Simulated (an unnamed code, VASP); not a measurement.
## SrClF: VASP beside the unnamed code

Aim: how closely do two programs agree when they are given the same cell, functional and k mesh?

Method: plane waves, with VASP 6.6.1 beside it; single point at LDA, in the unnamed code.

## (1) Starting point

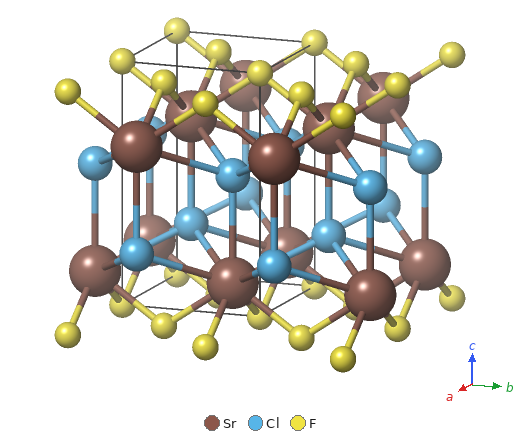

The starting structure, seen slightly off an axis (strontium brown, chlorine blue, fluorine yellow). 2×2×1 cells are drawn. Some periodic images of atoms are drawn too.

## (2) the unnamed code: single point, LDA

The unnamed code runs on its default PAW (the set named soft_2) files.

With cell and atoms fixed, the geometry can't cause a difference; cores, projectors, grids and the points listed under the comparison can.

Input file input.yaml:

```yaml
crystal:
  lattice:
    - [4.1259, 0.0, 0.0]
    - [0.0, 4.1259, 0.0]
    - [0.0, 0.0, 6.9579]
  atoms:
    - { symbol: Sr, position: [0.5, 0.0, 0.2015] }
    - { symbol: Sr, position: [0.0, 0.5, 0.7985] }
    - { symbol: Cl, position: [0.5, 0.0, 0.6429] }
    - { symbol: Cl, position: [0.0, 0.5, 0.3571] }
    - { symbol: F, position: [0.0, 0.0, 0.0] }
    - { symbol: F, position: [0.5, 0.5, 0.0] }
hamiltonian:
  xc: lda
  pseudopotentials: { kind: paw }
kpoints:
  mp_grid: { grid: [6, 6, 4] }
scf:
  occupations: { method: gaussian, width: 0.01 }
  n_extra_bands: 5
output:
  forces: true
  stress: true
  eigenvalues: true
```

Command:

```
dft run input.yaml --threads 4 --pin off --max-ram 9216MiB --backend cpu --events-out ev --progress --plain --runs-dir out
```

Numbers of over 12 decimals in the logs are rounded to 6 here.

The program printed:

```text
scf.n_extra_bands = 5 over 24 filled bands (N_el = 48.0): the run solves 29 bands
Engine: dft, x86_64-unknown-linux-gnu
Pseudopotentials: kind: paw
Pseudopotential: Sr, paw, valence charge 10, recommended cutoff 420 eV (normal), Sr.paw
Pseudopotential: Cl, paw, valence charge 7, recommended cutoff 420 eV (normal), Cl.paw
Pseudopotential: F, paw, valence charge 7, recommended cutoff 420 eV (normal), F.paw
Functional definition: SPW92
  exchange = slater_x
  correlation = pw_c
Crystal: 6 atoms, lattice volume = 118.445 Å³
Basis set: ecut = 420 eV, 2311 PW (Γ)
Bands: 29, of which v1, the nominal top of the filled ones, is band 24 counted from 1 (23 counted from 0)
Symmetry: 16 space group operations
Space group: P4/nmm (ITA 129), of the structure as read, at distance tolerance 4.9e-5 Å
k-points: 30 of 144
Non-local potential: Sr, projectors of the file, l = 0: 3, l = 1: 2, l = 2: 2
Non-local potential: Cl, projectors of the file, l = 0: 2, l = 1: 2, l = 2: 2
Non-local potential: F, projectors of the file, l = 0: 2, l = 1: 2, l = 2: 1
PAW form: soft (Blöchl's): semilocal exchange-correlation on the pseudo side does not see the compensation charge
PAW frozen core: Sr, regenerated for the run's functional, and the local potential with it (the file was generated under x = pbe(κ = 0.804, μ = 0.219515), c = pbe(β = 0.066725))
PAW frozen core: Cl, regenerated for the run's functional, and the local potential with it (the file was generated under x = pbe(κ = 0.804, μ = 0.219515), c = pbe(β = 0.066725))
PAW frozen core: F, regenerated for the run's functional, and the local potential with it (the file was generated under x = pbe(κ = 0.804, μ = 0.219515), c = pbe(β = 0.066725))
PAW one-centre angular grid: Sr, 110 points (default); XC on 64 Gauss nodes
PAW one-centre angular grid: Cl, 110 points (default); XC on 64 Gauss nodes
PAW one-centre angular grid: F, 110 points (default); XC on 64 Gauss nodes
Initial density: superposition of atomic densities (neutral atoms: chi_scale 0, normalization atom), corrected by the library's trained network
Initial wavefunctions: pseudopotential atomic-orbital guess
Functional: x = slater, c = lda
SCF iter   1: F=—  HF=-10578.737781 eV  |F-HF|=—  |Δ(HF+E_count)|=         —  Δρ=1.29e-2  dr2=1.52e-1  ethr=1.77e-3  ⟨swp⟩=10.8  Hψ=5471  notcnv=0
preconditioner: auto → Resta (q_TF=auto, 2.347 Å⁻¹)  ε∞=3.2  [insulator: Δε(μ)=5.457 eV  Ē_g=15.148 eV  σ=0.010 eV  W_gap=1.00  n_scr=28 (ndim 8)  ℏωp=22.6 eV  f_vac=0.002  D(μ)=0.00/eV (n_scr^D=0)  ε∞_Penn≈3.2]
SCF iter   2: F=—  HF=-10578.696536 eV  |F-HF|=—  |Δ(HF+E_count)|=   4.12e-2  Δρ=4.58e-3  dr2=1.38e-2  ethr=3.18e-4  ⟨swp⟩=2.8  Hψ=1948  notcnv=0  defer=28
SCF iter   3: F=—  HF=-10578.693388 eV  |F-HF|=—  |Δ(HF+E_count)|=   3.15e-3  Δρ=1.96e-3  dr2=3.39e-3  ethr=2.88e-5  ⟨swp⟩=2.9  Hψ=1562  notcnv=0  defer=30
SCF iter   4: F=—  HF=-10578.692623 eV  |F-HF|=—  |Δ(HF+E_count)|=   7.65e-4  Δρ=5.61e-4  dr2=3.32e-4  ethr=7.07e-6  ⟨swp⟩=2.8  Hψ=1162  notcnv=0  defer=30
SCF iter   5: F=—  HF=-10578.692558 eV  |F-HF|=—  |Δ(HF+E_count)|=   6.53e-5  Δρ=7.66e-5  dr2=6.90e-6  ethr=6.92e-7  ⟨swp⟩=2.0  Hψ=1095  notcnv=0  defer=30
SCF iter   6: F=—  HF=-10578.692564 eV  |F-HF|=—  |Δ(HF+E_count)|=   6.59e-6  Δρ=7.62e-6  dr2=7.45e-8  ethr=2.08e-10  ⟨swp⟩=10.2  Hψ=5466  notcnv=0
SCF iter   7: F=-10578.692564 eV  HF=-10578.692564 eV  |F-HF|=1.86e-10  |Δ(HF+E_count)|=   1.26e-8  Δρ=1.68e-6  dr2=2.58e-9  ethr=1.55e-10  ⟨swp⟩=3.1  Hψ=3393  notcnv=0
SCF 1 converged in 7 iterations: F = -10578.692564 eV  dr2 = 2.58e-9
  greatest PAW one-centre occupation: 0.986 electrons in one spin orbital (limit 2), on the Sr atom at site 1 (counted from 0), in its partial waves of l = 0
SCF converged after 7 iterations
Free energy (F): -10578.692564 eV
Harris-Foulkes:  -10578.692564 eV  (|F-HF|=1.86e-10)
Internal energy: -10578.692564 eV  (E = F + TS)
E sigma→0 (E₀):  -10578.692564 eV
Fermi energy:    7.098452 eV
--- Per-component energies (eV) ---
  E_band       = -257.208144
  E_kinetic    = 1224.094295
  E_local      = -3079.783576  (includes V_loc(G=0)·N_el)
  E_nonlocal   = 623.775232
  E_hartree    = 981.560867
  E_xc         = -712.991964
  E_vxc        = -771.110441  (∫ρ·V_xc dr)
  E_paw        = -6819.673400  (= ΣΔE_a)
  E_vpaw       = -217.310431  (= ΣTr[D̂ρ^β])
  E_aug_tail   = 0.004263  (compensation charges beyond the density's cutoff)
  E_ewald      = -2796.874040
  E_core_change = 1.195758  (= ΣΔE_core)
  E_smearing   = -0.000000  (= −TS)
  E_closure    = 0.000000  (closes the sum)
  Σ components = -10578.692564   (vs F -10578.692564, Δ=0.00e0)
--- Forces (eV/Å), atoms counted from 1 ---
  atom   1  Sr     0.00000000     0.00000000    -0.24181711
  atom   2  Sr     0.00000000     0.00000000     0.24181711
  atom   3  Cl     0.00000000     0.00000000     0.06353403
  atom   4  Cl     0.00000000     0.00000000    -0.06353403
  atom   5  F      0.00000000     0.00000000    -0.00000000
  atom   6  F      0.00000000     0.00000000     0.00000000
  max |Σ_I F_I| component: 0.00e0 eV/Å
--- Stress (GPa, compression-positive) ---
       -4.439524       0.000000       0.000000
        0.000000      -4.439524       0.000000
        0.000000       0.000000      -4.244347
  P = ⅓ Tr σ = -4.3745 GPa (-43.745 kbar)
--- Band table (eV; the first three rows and the last of 30) ---
  k-point 0: bands = [... 20 lower, 3.3240, 4.2511, 4.2944, 4.2944, 9.9025, 10.0584, 11.4284, 11.8191, ... 1 higher]
  k-point 1: bands = [... 20 lower, 3.3910, 4.0003, 4.2694, 4.2694, 10.1199, 10.4909, 11.4387, 11.8882, ... 1 higher]
  k-point 2: bands = [... 20 lower, 3.4582, 3.6394, 4.2410, 4.2410, 10.7054, 10.7099, 11.1719, 11.7675, ... 1 higher]
  k-point 29: bands = [... 20 lower, 3.6991, 3.6991, 3.8589, 3.8589, 12.4158, 12.4158, 12.6191, 12.6191, ... 1 higher]
```

The job ended after 3.1 s (4 threads of AMD EPYC 7B13 (Zen 3), shared host; peak memory 0.48 GiB).

Reading the cycles: dr2 is the Hartree energy of the density residual (eV), the measure of convergence; HF is the Harris–Foulkes estimate of the energy, which meets the free energy F at convergence.

The run ends at a pressure of -4.37 GPa, with forces up to 0.24 eV/Å.

## (3) VASP: single point, LDA

The same cell, functional (in two slightly different forms), mesh and smearing now go to VASP, with its own data sets and cutoff.

Lines of VASP's logs that name or quote its potential files are left out.

Input file INCAR:

```
SYSTEM = SrClF
PREC = Accurate
ENCUT = 520
EDIFF = 1E-07
NELM = 100
ISMEAR = 0
SIGMA = 0.01
LREAL = .FALSE.
ALGO = Normal
GGA = CA
NBANDS = 30
LORBIT = 11
LWAVE = .FALSE.
LCHARG = .FALSE.
KPAR = 2
```

Input file POSCAR:

```
SrClF
1.0
    4.1259000000      0.0000000000      0.0000000000
    0.0000000000      4.1259000000      0.0000000000
    0.0000000000      0.0000000000      6.9579000000
Sr Cl F
2 2 2
Direct
    0.5000000000      0.0000000000      0.2015000000
    0.0000000000      0.5000000000      0.7985000000
    0.5000000000      0.0000000000      0.6429000000
    0.0000000000      0.5000000000      0.3571000000
    0.0000000000      0.0000000000      0.0000000000
    0.5000000000      0.5000000000      0.0000000000
```

Input file KPOINTS:

```
Automatic mesh
0
Gamma
6 6 4
0 0 0
```

The projector-augmented-wave data sets are Sr_sv, Cl and F (PBE family, release 64).

Command:

```
mpirun -np 2 vasp_std
```

The program printed:

```text
[banner, memory and clock lines left out]
running    2 mpi-ranks, on    1 nodes
 distrk:  each k-point on    1 cores,    2 groups
 distr:  one band on    1 cores,    1 groups

 POSCAR found type information on POSCAR SrClF
 POSCAR found :  3 types and       6 ions
|                                                                             |
|               ----> ADVICE to this user running VASP <----                  |
|                                                                             |
|     You enforced a specific xc type in the INCAR file but a different       |
|     [... a line on the potential file left out ...]
|     I HOPE YOU KNOW WHAT YOU ARE DOING!                                     |
|                                                                             |

 LDA part: xc-table for (Slater(with rela. corr.)+CA(PZ))
 , standard interpolation
 POSCAR, INCAR and KPOINTS ok, starting setup
 FFT: planning ... GRIDC
 FFT: planning ... GRID_SOFT
 FFT: planning ... GRID
 WAVECAR not read
 entering main loop
       N       E                     dE             d eps       ncg     rms          rms(c)
DAV:   1     0.318695896936E+03    0.31870E+03   -0.24052E+04  1800   0.148E+03
DAV:   2    -0.126886072378E+02   -0.33138E+03   -0.32012E+03  2368   0.323E+02
DAV:   3    -0.342335843971E+02   -0.21545E+02   -0.21477E+02  2582   0.801E+01
DAV:   4    -0.348776930806E+02   -0.64411E+00   -0.64317E+00  2688   0.119E+01
DAV:   5    -0.348932166135E+02   -0.15524E-01   -0.15522E-01  2310   0.150E+00    0.222E+01
DAV:   6    -0.333513137563E+02    0.15419E+01   -0.68869E+00  2088   0.136E+01    0.172E+01
DAV:   7    -0.332573217328E+02    0.93992E-01   -0.59060E-01  2450   0.434E+00    0.645E+00
DAV:   8    -0.332354250332E+02    0.21897E-01   -0.48898E-02  2606   0.155E+00    0.446E-01
DAV:   9    -0.332356151835E+02   -0.19015E-03   -0.12121E-02  2504   0.594E-01    0.251E-01
DAV:  10    -0.332355578912E+02    0.57292E-04   -0.19374E-03  2136   0.253E-01    0.855E-02
DAV:  11    -0.332355226571E+02    0.35234E-04   -0.30544E-04  2384   0.104E-01    0.574E-02
DAV:  12    -0.332355178032E+02    0.48539E-05   -0.46365E-05  2394   0.388E-02    0.221E-02
DAV:  13    -0.332355176061E+02    0.19711E-06   -0.60174E-06  2200   0.154E-02    0.809E-03
DAV:  14    -0.332355172570E+02    0.34903E-06   -0.30238E-06  2154   0.114E-02    0.273E-03
DAV:  15    -0.332355172799E+02   -0.22872E-07   -0.34344E-07  1912   0.330E-03
   1 F= -.33235517E+02 E0= -.33235517E+02  d E =-.528693E-72
```

Hardware: 2 MPI ranks of AMD EPYC 7R43 (Zen 3), shared host.

From OUTCAR (step 3):

```text
ion  position               nearest neighbor table
   1  0.500  0.000  0.202-   5 2.49   6 2.49   6 2.49   5 2.49   3 3.07   4 3.11   4 3.11   4 3.11
                             4 3.11   3 3.89   2 4.05   2 4.05   2 4.05   2 4.05   2 5.08   2 5.08
   2  0.000  0.500  0.798-   5 2.49   6 2.49   5 2.49   6 2.49   4 3.07   3 3.11   3 3.11   3 3.11
                             3 3.11   4 3.89   1 4.05   1 4.05   1 4.05   1 4.05   1 5.08   1 5.08
   3  0.500  0.000  0.643-   1 3.07   2 3.11   2 3.11   2 3.11   2 3.11   1 3.89
   4  0.000  0.500  0.357-   2 3.07   1 3.11   1 3.11   1 3.11   1 3.11   2 3.89
   5  0.000  0.000  0.000-   1 2.49   2 2.49   2 2.49   1 2.49
   6  0.500  0.500  0.000-   1 2.49   2 2.49   1 2.49   2 2.49

  LATTYP: Found a simple tetragonal cell.
 ALAT       =     4.1259000000
 C/A-ratio  =     1.6863956955

 Subroutine GETGRP returns: Found 16 space group operations
 (whereof  8 operations were pure point group operations)

The static configuration has the point symmetry D_2d.
 The point group associated with its full space group is D_4h.

 Found     30 irreducible k-points:

   k-points           NKPTS =     30   k-points in BZ     NKDIM =     30   number of bands    NBANDS=     30

   dimension x,y,z NGX =    32 NGY =   32 NGZ =   54
   dimension x,y,z NGXF=    64 NGYF=   64 NGZF=  108

   ENCUT  =  520.0 eV  38.22 Ry    6.18 a.u.   7.67  7.67 12.94*2*pi/ulx,y,z

   NELECT =      48.0000    total number of electrons

 k-points in reciprocal lattice and weights: Automatic mesh
   0.00000000  0.00000000  0.00000000       0.007
   0.16666667  0.00000000  0.00000000       0.028
   0.33333333  0.00000000  0.00000000       0.028
   0.50000000  0.00000000  0.00000000       0.014
   0.16666667  0.16666667  0.00000000       0.028
   0.33333333  0.16666667  0.00000000       0.056
   0.50000000  0.16666667  0.00000000       0.028
   0.33333333  0.33333333  0.00000000       0.028
   0.50000000  0.33333333  0.00000000       0.028
[...]
0.50000000  0.33333333  0.50000000       0.028
   0.50000000  0.50000000  0.50000000       0.007

 average (electrostatic) potential at core
       1 -37.2128       2 -37.2128       3 -92.7122       4 -92.7122       5 -76.4513
       6 -76.4513

 E-fermi :   0.2840

 k-point     1 :       0.0000    0.0000    0.0000
  band No.  band energies     occupation
    ...
     20      -0.8154      2.00000
     21      -0.8154      2.00000
     22       0.1149      2.00000
     23       0.1588      2.00000
     24       0.1588      2.00000
     25       5.7646      0.00000
     26       5.9299      0.00000
     27       7.2871      0.00000
     28       7.6913      0.00000
     29       7.8542      0.00000
    ...

 k-point     2 :       0.1667    0.0000    0.0000
  band No.  band energies     occupation
    ...
     20      -0.9069      2.00000
     21      -0.7950      2.00000
     22      -0.1463      2.00000
     23       0.0458      2.00000
     24       0.0862      2.00000
     25       6.2625      0.00000
     26       6.5355      0.00000
     27       7.3889      0.00000
     28       7.6940      0.00000
     29       8.1049      0.00000
    ...

 k-point     3 :       0.3333    0.0000    0.0000
  band No.  band energies     occupation
    ...
     20      -1.0393      2.00000
     21      -0.7039      2.00000
     22      -0.3301      2.00000
     23      -0.2192      2.00000
     24      -0.0124      2.00000
     25       7.1784      0.00000
     26       7.2049      0.00000
     27       7.5402      0.00000
     28       7.6649      0.00000
     29       7.7246      0.00000
    ...

  Total       -3.0674087     -3.0674087     -2.9450414      0.0000000      0.0000000     -0.0000000
  in kB      -41.4922175    -41.4922175    -39.8369806      0.0000000      0.0000000     -0.0000000
  external PRESSURE =     -40.9404719 kB  Pullay stress =       0.0000000 kB

  energy-cutoff  :      520.00
  volume of cell :      118.44
      direct lattice vectors                 reciprocal lattice vectors
     4.125900000  0.000000000  0.000000000     0.242371361  0.000000000  0.000000000
     0.000000000  4.125900000  0.000000000     0.000000000  0.242371361  0.000000000
     0.000000000  0.000000000  6.957900000     0.000000000  0.000000000  0.143721525

 POSITION                                       TOTAL-FORCE (eV/Angst)
 -----------------------------------------------------------------------------------
      2.06295      0.00000      1.40202         0.000000     -0.000000     -0.190888
      0.00000      2.06295      5.55588         0.000000      0.000000      0.190888
      2.06295      0.00000      4.47323        -0.000000     -0.000000      0.061315
      0.00000      2.06295      2.48467        -0.000000     -0.000000     -0.061315
      0.00000      0.00000      0.00000         0.000000     -0.000000     -0.000000
      2.06295      2.06295      0.00000         0.000000      0.000000     -0.000000
 -----------------------------------------------------------------------------------
    total drift:                                0.000000     -0.000000     -0.000000

  FREE ENERGIE OF THE ION-ELECTRON SYSTEM (eV)
  ---------------------------------------------------
  free  energy   TOTEN  =       -33.2355172799 eV

  energy  without entropy=      -33.2355172799  energy(sigma->0) =      -33.23551728

 total charge
# of ion       s       p       d       tot
------------------------------------------
    1        1.994   5.725   0.178   7.898
    2        1.994   5.725   0.178   7.898
    3        1.574   3.517   0.000   5.091
    4        1.574   3.517   0.000   5.091
    5        1.725   4.349   0.000   6.074
    6        1.725   4.349   0.000   6.074
--------------------------------------------------
tot         10.587  27.182   0.357  38.126

[... 3 further parts left out ...]
```

The run ends at a pressure of -4.09 GPa, with forces up to 0.19 eV/Å.

## (4) Side by side

Known differences besides the PAW data sets themselves: the two LDA forms differ slightly; the cutoff is 420 eV in the unnamed code and 520 eV in VASP; the unnamed code makes its cores anew for this functional, VASP keeps those of its PBE data sets. Total energies have different zeros and are not compared.

The two programs side by side:

```
              quantity  unnamed  VASP  difference
        pressure (GPa)   -4.37  -4.09       -0.28
gap on the k mesh (eV)   5.608  5.606      +0.002
```

Forces (eV/Å; atoms numbered as in POSCAR):

```
atom       unnamed x, y, z          VASP x, y, z
 Sr1  0.000, 0.000, -0.242  0.000, 0.000, -0.191
 Sr2   0.000, 0.000, 0.242   0.000, 0.000, 0.191
 Cl3   0.000, 0.000, 0.064   0.000, 0.000, 0.061
 Cl4  0.000, 0.000, -0.064  0.000, 0.000, -0.061
  F5   0.000, 0.000, 0.000   0.000, 0.000, 0.000
  F6   0.000, 0.000, 0.000   0.000, 0.000, 0.000
```

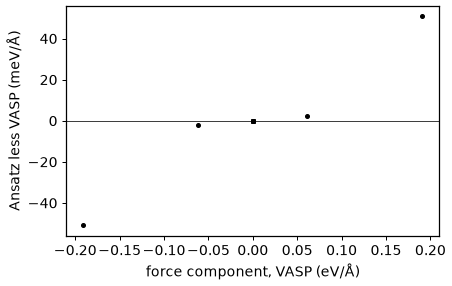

Difference of the force components against their size.

The forces differ by 17 meV/Å r.m.s., which is 25.4 % of the r.m.s. force of 0.07 eV/Å (both taken over all components). The unnamed code's pressure holds a Pulay correction of 0.29 GPa; VASP's holds none.

## (5) Further runs

The difference is large enough to ask for its cause, so further runs change the set-up of one program at a time, as the table lists.

```
                                                           run  r.m.s. force difference (meV/Å)
                                                      as above                               17
cores kept as stored, as VASP does, whose cores stay as stored                               17
                            unnamed's all-electron LAPW method                               17
                     unnamed's larger PAW set (cutoff 1300 eV)                               17
                   norm-conserving potentials (cutoff 1143 eV)                               21
```

Wall times of the further runs, in the table's order: the unnamed code 1.4 s, the unnamed code 13 s, the unnamed code 7.4 s and the unnamed code 5.1 s, on 4 threads of AMD EPYC 7B13 (Zen 3), shared host.

## (6) Outcome

| Property | Result |
| --- | --- |
| r.m.s. force difference (single point, LDA) | 17 meV/Å |

**Reading.** The r.m.s. force difference is 17 meV/Å (single point, LDA), beyond the 12 meV/Å picked in this series as the mark of a large difference. For single point, LDA: no further run halves the r.m.s. force difference; only the unnamed code's side was varied, and the unnamed code's runs with other potentials lie closer to each other than to VASP, which for this quantity points to VASP's side; this was not tested here. The all-electron run, which needs no data set, lies 17 meV/Å from VASP, against 17 for the unnamed code's PAW result. How closely two codes agree says nothing of how well the functional describes the real material.

[Lines on the potential files, build, host, timing and source positions are cut from VASP's logs without a mark.]

[Logs are printed without paths, hosts, clocks, repeated set-up lines and the standing remarks that a program may print on its own settings, such as how far it seeks lower states.]

[Hosts, paths, dates, database ids (printed as entryN), source tags and the programs' standing remarks are cut or masked in the printed files.]
